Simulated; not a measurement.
C2H5NSi: single-point calculation

C2H5NSi, computed with RKS wB97M-V/def2-TZVPP.

The geometry is a minimum found at another level. The geometry comes from this level: PBE0-D4/def2-TZVP.

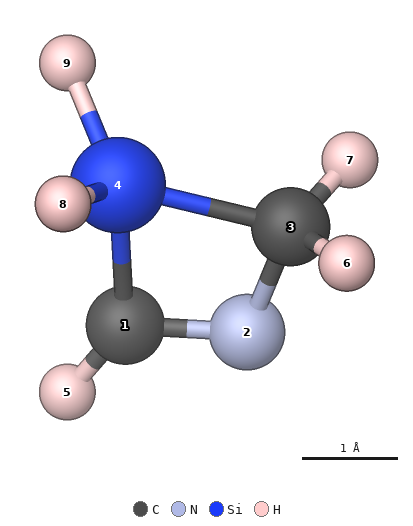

Figure 1. The structure (ball-and-stick view, seen at a tilt; atoms are numbered from 1 in the order of the input). Bond lengths as drawn: C–H 1.09 Å, C–N 1.28 to 1.49 Å, C–Si 1.87 to 1.90 Å and H–Si 1.49 Å.

**Results in brief**

```csv
quantity,value
outcome,converged
total energy,−11520.8828 eV
SCF solution under orbital rotations,stable
hardware,"2 threads of Arm Neoverse V1, 23 GiB of memory available, shared host"
wall time,10 s (CPU time 20 s)
peak memory,0.43 GiB
```

**Input file**
```yaml
crystal:
  periodic: [false, false, false]
  atoms:
    - {symbol: C, position_ang: [-0.748190, 0.488554, -0.979732]}
    - {symbol: N, position_ang: [0.511276, 0.711122, -1.080947]}
    - {symbol: C, position_ang: [1.106754, 0.069165, 0.122517]}
    - {symbol: Si, position_ang: [-0.642153, -0.459908, 0.632049]}
    - {symbol: H, position_ang: [-1.441207, 0.851817, -1.737629]}
    - {symbol: H, position_ang: [1.823970, -0.702985, -0.163643]}
    - {symbol: H, position_ang: [1.630143, 0.804951, 0.736678]}
    - {symbol: H, position_ang: [-0.988187, -1.909248, 0.621995]}
    - {symbol: H, position_ang: [-1.252407, 0.146531, 1.848703]}
basis:
  gaussian: {orbitals: def2-TZVPP}
hamiltonian: {xc: {name: wB97M-V}}
```

Command:
```bash
dft run in.yaml --threads 2 --pin off --events-out ev --progress --plain --max-ram 4352MiB
```

**Log**
```
Functional definition: wB97M-V
  name "wB97M-V"
  cite "Mardirossian & Head-Gordon, J. Chem. Phys. 144, 214110 (2016) doi:10.1063/1.4952647"
  cite "Becke, J. Chem. Phys. 107, 8554 (1997) doi:10.1063/1.475007"
  cite "Vydrov & Van Voorhis, J. Chem. Phys. 133, 244103 (2010) doi:10.1063/1.3521275"
  # Of w^i u^j: cxij and so on, Table III.
  parameter omega = 0.3/bohr
  parameter cx = 0.15
  parameter cx01 = 1.007
  parameter cx10 = 0.259
  parameter css00 = 0.443
  parameter css04 = -1.437
  parameter css10 = -4.535
  parameter css20 = -3.390
  parameter css43 = 4.278
  parameter cos00 = 1.000
  parameter cos10 = 1.358
  parameter cos20 = 2.924
  parameter cos21 = -8.812
  parameter cos60 = -1.390
  parameter cos61 = 9.142
  parameter b = 6.0
  parameter c = 0.01
  gx(w, u) = 1 - cx + cx01*u + cx10*w
  gss(w, u) = css00 + css04*u^4 + css10*w + css20*w^2 + css43*w^4*u^3
  gos(w, u) = cos00 + cos10*w + (cos20 + cos21*u)*w^2 + (cos60 + cos61*u)*w^6
  exchange = spin_sum(e_x_unif_sr(omega)*gx(b97_w, b97_u_x)) + cx*exact_x_sr(omega) + exact_x_lr(omega)
  correlation = spin_sum(e_c_pw_mod_same_spin*gss(b97_w, b97_u_same))
      + integral(e_c_pw_mod_opposite_spin*gos(b97_w_opposite, b97_u_opposite)) + vv10(b, c)
1101 factors; their error is unknown
265 factors; integrals over basis functions are off by at most 9.4e-6 eV
mean field evaluation 1: about -11516.6829 eV, gradient 4.3e1 eV
mean field evaluation 2: about -11516.8906 eV, gradient 4.3e1 eV
mean field evaluation 4: about -11520.8624 eV, gradient 2.8e0 eV
mean field evaluation 8: about -11520.8899 eV, gradient 9.9e-2 eV
mean field evaluation 16: about -11520.8828 eV, gradient 1.5e-4 eV
mean field -11520.88278686 eV, -423.3846332822 hartree, gradient 3.5e-5 eV, S^2 0.000000; 0 other end points of the search recorded, 0 dependent functions left out
reference -11520.88283466 eV, -423.3846350389 hartree; 19, 19 occupied and 186, 186 virtual orbitals, 1101 factors
Total energy: -11520.88283466 eV, -423.3846350389 hartree
```
